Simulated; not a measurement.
# Image charges in a defect calculation: Br_i in Na₃BrO

A Br interstitial, placed in a void with 6 neighbours (Br_i) in Na₃BrO (Pm3̄m), in a supercell of 60 atoms. The total energies were computed with PBEsol. The same total energies are turned into formation energies twice: with the image charges screened by the host's static dielectric constant, and with the electronic dielectric constant.

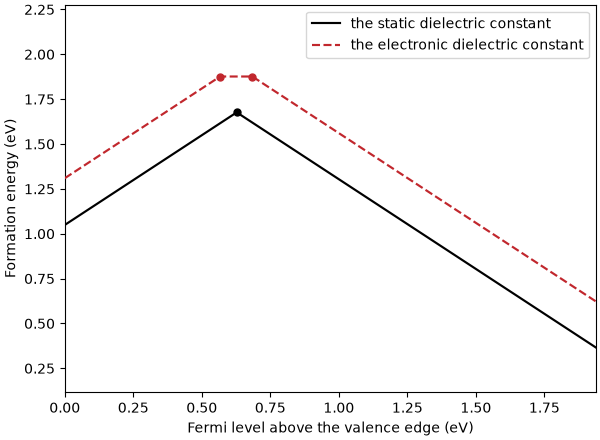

| charge state | static dielectric constant (eV) | the electronic dielectric constant (eV) | difference (eV) |
| --- | --- | --- | --- |
| +1 | 1.05 | 1.31 | 0.26 |
| 0 | 1.88 | 1.88 | 0.00 |
| −1 | 2.30 | 2.56 | 0.26 |

The ions were relaxed, so their share of the screening is missing; the state +1 shifts up by 0.26 eV, while the neutral one stays. The lowest states through the gap then read +1 → 0 → −1 in place of +1 → −1. Energies are for the Fermi level at the valence edge, with pure elements as references.

Measured cost of this study's runs, whether or not they are used above, all on 4 threads of Arm Neoverse V2, shared host:

| run | level | formula | atoms | charge | k-mesh | cutoff | runs | wall time |
| --- | --- | --- | --- | --- | --- | --- | --- | --- |
| relaxation of atoms | PBEsol | Na36Br13O12 | 61 | -1 | 1×1×1 | 420 eV | 1 | 81 s |
| relaxation of atoms | PBEsol, spin-polarised | Na36Br13O12 | 61 | 0 | 1×1×1 | 420 eV | 1 | 14 min |
| relaxation of atoms | PBEsol | Na36Br13O12 | 61 | +1 | 1×1×1 | 420 eV | 1 | 10 min |
| relaxation of atoms | PBEsol, spin-polarised | Na36Br13O12 | 61 | +1 | 1×1×1 | 420 eV | 1 | 25 min |
| SCF | PBEsol | Na3BrO | 15 | 0 | 1×2×2 | 420 eV | 1 | 2.1 s |
| SCF and bands | PBEsol | Na3BrO | 5 | 0 | 6×6×6 | 420 eV | 2 | 1.5 to 1.6 s each |
| SCF, from a saved state | PBEsol | Na36Br13O12 | 61 | -1 | 2×2×2 | 420 eV | 1 | 1.7 min |
| SCF, from a saved state | PBEsol, spin-polarised | Na36Br13O12 | 61 | 0 | 2×2×2 | 420 eV | 3 | 3.5 to 5.4 min each |
| SCF and fields at the nuclei, from a saved state | PBEsol, spin-polarised | Na36Br13O12 | 61 | 0 | 2×2×2 | 420 eV | 1 | 6.2 min |
| SCF, from a saved state | PBEsol | Na36Br13O12 | 61 | +1 | 2×2×2 | 420 eV | 1 | 91 s |
| SCF and fields at the nuclei, from a saved state | PBEsol, spin-polarised | Na36Br13O12 | 61 | +1 | 2×2×2 | 420 eV | 1 | 4.9 min |
| SCF | PBEsol | Na3BrO | 15 | 0 | 2×4×4 | 420 eV | 1 | 3.4 s |
| place-levels (post-processing) | PBEsol | Na36Br13O12 | 61 | 0 | – | – | 1 | 0.38 s |
| place-levels (post-processing) (altered settings) | PBEsol | Na36Br13O12 | 61 | 0 | – | – | 1 | 0.38 s |

Each time is that of one step. Some steps read the files of earlier runs, which need not all be listed here.
